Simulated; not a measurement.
# KTaH6: one candidate of a structure search, part 4 of 4

Where does this trial cell of KTaH6 go when cell and atoms are let free?

DFT PBE, scalar-relativistic, plane waves, PAW.

## (5) A run with other settings

File input.yaml:

```yaml
crystal:
  lattice:
    - [2.8550416785, 1.6483590817, 5.4718802426]
    - [-2.8550416785, 1.6483590817, 5.4718802426]
    - [0.0, -3.2967181633, 5.4718802426]
  atoms:
    - { symbol: K, position: [0.5, 0.5, 0.5] }
    - { symbol: Ta, position: [0.0, 0.0, 0.0] }
    - { symbol: H, position: [0.0715878842, 0.8003994208, 0.3277999278] }
    - { symbol: H, position: [0.3277999278, 0.0715878842, 0.8003994208] }
    - { symbol: H, position: [0.1996005792, 0.6722000722, 0.9284121158] }
    - { symbol: H, position: [0.6722000722, 0.9284121158, 0.1996005792] }
    - { symbol: H, position: [0.9284121158, 0.1996005792, 0.6722000722] }
    - { symbol: H, position: [0.8003994208, 0.3277999278, 0.0715878842] }
basis:
  ecutwfc: 420
kpoints:
  mp_grid: { grid: [6, 6, 6] }
hamiltonian:
  xc: pbe
scf:
  occupations: { method: gaussian, width: 0.02 }
  max_iter: 1
output:
  forces: true
  eigenvalues: true
  stress: true
```

The run is started by

```
$ dft run input.yaml --threads 1 --pin off --max-ram 2560MiB --backend cpu --events-out ev --progress --plain --runs-dir out
```

The log of the run:

```text
Warning: RAYON_NUM_THREADS=1 ignored (pool sized by the plan → 1); use --threads N
Engine: dft, x86_64-unknown-linux-gnu
Pseudopotentials: kind: paw
Pseudopotential: K, paw, valence charge 9, recommended cutoff 420 eV (normal), K.paw
Pseudopotential: Ta, paw, valence charge 13, recommended cutoff 420 eV (normal), Ta.paw
Pseudopotential: H, paw, valence charge 1, recommended cutoff 420 eV (normal), H.paw
Functional definition: PBE
  parameter kappa = 0.804
  parameter beta = 0.06672455060314922
  exchange = pbe_x(kappa = kappa, mu = beta*pi^2/3)
  correlation = pbe_c(beta = beta)
Crystal: 8 atoms, lattice volume = 154.508 Å³
Basis set: ecut = 420 eV, 3007 PW (Γ), exchange–correlation on 90×90×90 points (8 copies of the dense FFT grid, shifted against one another)
Bands: 22, of which v1, the nominal top of the filled ones, is band 14 counted from 1 (13 counted from 0)
Symmetry: 6 space group operations
Space group: R-3 (ITA 148), of the structure as read, at distance tolerance 5.4e-5 Å
k-points: 40 of 216
Non-local potential: K, projectors of the file, l = 0: 3, l = 1: 2, l = 2: 2
Non-local potential: Ta, projectors of the file, l = 0: 3, l = 1: 2, l = 2: 2, l = 3: 1
Non-local potential: H, projectors of the file, l = 0: 2, l = 1: 1
PAW form: soft (Blöchl's): semilocal exchange-correlation on the pseudo side does not see the compensation charge
PAW one-centre angular grid: K, 110 points (default); XC on 64 Gauss nodes
PAW one-centre angular grid: Ta, 590 points (default); XC on 64 Gauss nodes
PAW one-centre angular grid: H, 110 points (default); XC on 64 Gauss nodes
Initial density: superposition of atomic densities (neutral atoms: chi_scale 0, normalization atom), corrected by the library's trained network
Initial wavefunctions: pseudopotential atomic-orbital guess
Functional: x = pbe(κ = 0.804, μ = 0.2195149727645171), c = pbe(β = 0.06672455060314922)
SCF iter   1: F=—  HF=-11561.760907 eV  |F-HF|=—  |Δ(HF+E_count)|=         —  Δρ=1.61e-2  dr2=9.94e-1  ethr=1.77e-3  ⟨swp⟩=5.6  Hψ=9992  notcnv=0
preconditioner: auto → Resta (q_TF=auto, 2.052 Å⁻¹)  ε∞=2.6  [insulator: Δε(μ)=1.646 eV  Ē_g=10.136 eV  σ=0.020 eV  W_gap=1.00  n_scr=20 (ndim 8)  ℏωp=12.7 eV  f_vac=0.202  D(μ)=0.00/eV (n_scr^D=0)  ε∞_Penn≈2.6]
Error: did not converge after 1 iterations: dr2 = 9.94e-1 (threshold 1.00e-7), under the density mixer `msr1`, which `scf.mixing.algorithm: auto` chose by the deck's other keys (type `scf.mixing.algorithm: msr1` to keep it); raise `scf.max_iter`, which need not help a stalled SCF, or adjust the mixing (`scf.mixing`) or, under a smearing, its width (`scf.occupations.width`, in either direction: another width is another result); this SCF holds its density and magnetisation to the symmetry operations that it keeps, and cannot end on a state that breaks one of them: if the state sought breaks one, re-run with `crystal.symmetry.detect: false`, without `crystal.symmetry.time_reversal: true`, on a non-collinear deck whose state breaks time reversal, with `crystal.symmetry.time_reversal: false` beside it (there exact exchange or a DFT+U term alone can polarise the run; a magnetic state wants starting moments), where the deck allows it (that run may end on another state, and need not converge either); this run sums exchange and correlation on more points than the dense box has (`basis.xc_grid`), where a deck that converges on the dense box may not converge: try another level (where the key is left out runs that use forces, runs that use the stress, dielectric runs by a finite field, finite-displacement phonons, runs of phonons.displacement_patterns under a GGA or a meta-GGA, phonons by method: dfpt, dielectric runs by the response, runs on support functions, runs on PAW files under a meta-GGA or a hybrid on one, runs at kind: all_electron or under a hybrid on a GGA, runs under a text's formulas of a gradient, and runs on PAW files that evaluate rPW86 or Becke's exchange or LYP's correlation can take a finer level, which can go by the root key accuracy; a number is taken as typed), or, where it is served, `1`, the dense box, on which forces and the stress change with where the atoms sit on the grid; a lower level also moves a field's Born charges, by the response (dielectric, § Limitations, in the input reference) or by a finite field; under a meta-GGA, try another mixer (`scf.mixing.algorithm: anderson` or `broyden`); mind that the stability of the state on which such a run converges can go unchecked at the default of `scf.lower_state_search`; see `basis.xc_grid`, Limitations — the other mixer that `auto` picks from is left to try (`scf.mixing.algorithm: broyden`); it can need more iterations, either can converge an SCF that the other leaves open, and the two can end on different states; the input reference at `scf.mixing.algorithm` says more, and from which start to try it
```

It took 2.5 s on 1 thread of AMD EPYC 7B13 (Zen 3), shared host; peak memory 0.48 GiB.

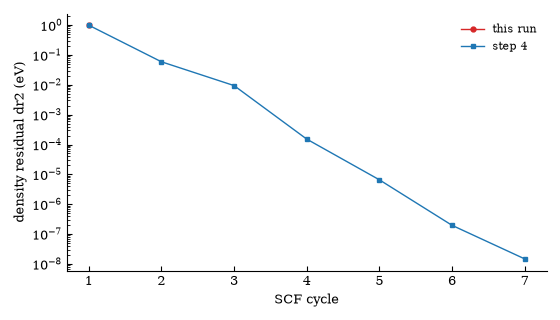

Residual by cycle in both runs.

## (6) Why it ended so

The SCF did not converge in 1 cycle. The density residual dr2 stood at 0.994 eV (threshold 1.0e-7). Its last energy is not a result.

Look at the input: scf.max_iter is 1. The cap on SCF cycles is too low for this system: the loop was cut off before the input and output densities agreed.

What to do: delete scf.max_iter (the default then holds).

## (7) Summary of results

This closing draws on all 4 parts. Changes of volume or cell count from the first structure of part 1.

```
                                                              quantity                                                                        value
                                symmetry at the end (tolerance 0.02 Å)                                                    space group R-3 (No. 148)
                                                     conventional cell  a = 5.710 Å, b = 5.710 Å, c = 16.416 Å, α = 90.00°, β = 90.00°, γ = 120.00°
                                                                volume                                                                19.31 Å³/atom
energy over the elements (uncorrected; H, N, O, F and Cl as molecules)                                                                +0.47 eV/atom
                                                       gap on the mesh                                                                      0.98 eV
```

In words: The space group R-3 (No. 148) is kept, and the volume per atom grows by 29.4 % from the first guess. With a positive formation energy it can't be a ground state. No finished test with a distortion of lower symmetry is shown, so the end may be a saddle point. These runs have no spin-orbit coupling; with Ta it would split and shift bands.
